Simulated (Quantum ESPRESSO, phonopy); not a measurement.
# CaF2: pressure against volume, fitted and tested on a withheld row

System: CaF2, 1 Ca and 2 F in the cell, space group Fm-3m. From the study “Grüneisen parameters and expansion of CaF2 (Fm-3m)”.

Method: DFT LDA, scalar-relativistic, plane waves, GBRV ultrasoft pseudopotentials (Quantum ESPRESSO 7.5). Settings shared by all rows: cutoff 45 Ry. The q-mesh is coarse, and the expansion can converge slowly with it.

Computed values, one withheld:

| volume (Å³/atom) | pressure (GPa) |
| --- | --- |
| 12.213 | 3.308 |
| 12.402 | ? |
| 12.59 | -0.009 |
| 12.779 | -1.471 |
| 12.968 | -2.816 |
| 13.22 | -4.443 |

**Question.** Choose a law, fit it, and give the withheld pressure (volume = 12.402 Å³/atom).

**Law.** The bulk modulus is B = −dP/d ln V, and it changes with volume, so the pressure is fitted as a parabola in u = ln(V/12.779). In symbols, P = c0 + c1 u + c2 u², with pressure in GPa.

**Fit.** Least squares on 5 rows gives c0 = -1.47245, c1 = -95.1924 and c2 = 227.322.

| volume (Å³/atom) | u | computed | fit | computed − fit |
| --- | --- | --- | --- | --- |
| 12.213 | -0.045302 | 3.308 | 3.3065 | 0.0015 |
| 12.59 | -0.0149 | -0.009 | -0.0036 | -0.0054 |
| 12.779 | 0 | -1.471 | -1.4725 | 0.0014 |
| 12.968 | 0.014682 | -2.816 | -2.8210 | 0.0050 |
| 13.22 | 0.033928 | -4.443 | -4.4404 | -0.0026 |

At V = 12.779, where u = 0, the slope gives B = −dP/d ln V = 95.2 GPa. The fit crosses zero pressure at u = -0.0149, V = 12.59 Å³/atom.

**Prediction.** At volume = 12.402 Å³/atom, u = -0.029945, so the law predicts 1.5820 GPa. The computed value is 1.580 GPa, 0.0020 below the prediction (0.1 % of it). The row lies between fitted rows, so this is an interpolation. The miss is smaller than the rms residual of the fit, 0.0036.

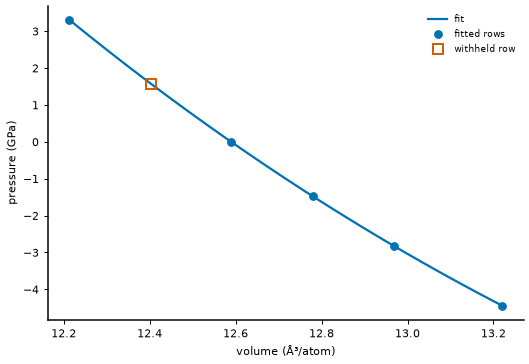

The rows, the fitted law and the withheld row.

Measured cost of this study's runs, whether or not they are used above (LDA, CaF2, cutoff 45 Ry), on shared hosts:

| program | run | atoms | k-mesh | supercell | hardware | runs | wall time |
| --- | --- | --- | --- | --- | --- | --- | --- |
| Quantum ESPRESSO's pw.x | SCF | 3 | 6×6×6 | – | 8 MPI ranks of Intel Xeon at 2.70GHz | 1 | 3.4 s |
| Quantum ESPRESSO's pw.x | cell relaxation | 3 | 8×8×8 | – | 8 MPI ranks of Intel Xeon at 2.70GHz | 1 | 16 s |
| Quantum ESPRESSO's pw.x | SCF | 3 | 8×8×8 | – | 8 MPI ranks of Intel Xeon at 2.70GHz | 6 | 3.7 to 5.5 s each |
| Quantum ESPRESSO's ph.x | phonons by linear response | 3 | 8×8×8 | – | 8 MPI ranks of Intel Xeon at 2.70GHz | 6 | 41 to 71 s each |
| Quantum ESPRESSO's pw.x | SCF | 24 in the unit cell | 3×3×3 | 2×2×2 | 4 MPI ranks of Intel Xeon at 2.70GHz | 7 | 99 s to 3.7 min each |

Each time is that of one step. Some steps read the files of earlier runs, which need not all be listed here.

[Hosts, paths, dates, database ids (printed as entryN), source tags and the programs' standing remarks are cut or masked in the printed files.]

[A step with changed settings may run another functional than the one named; its input shows which.]
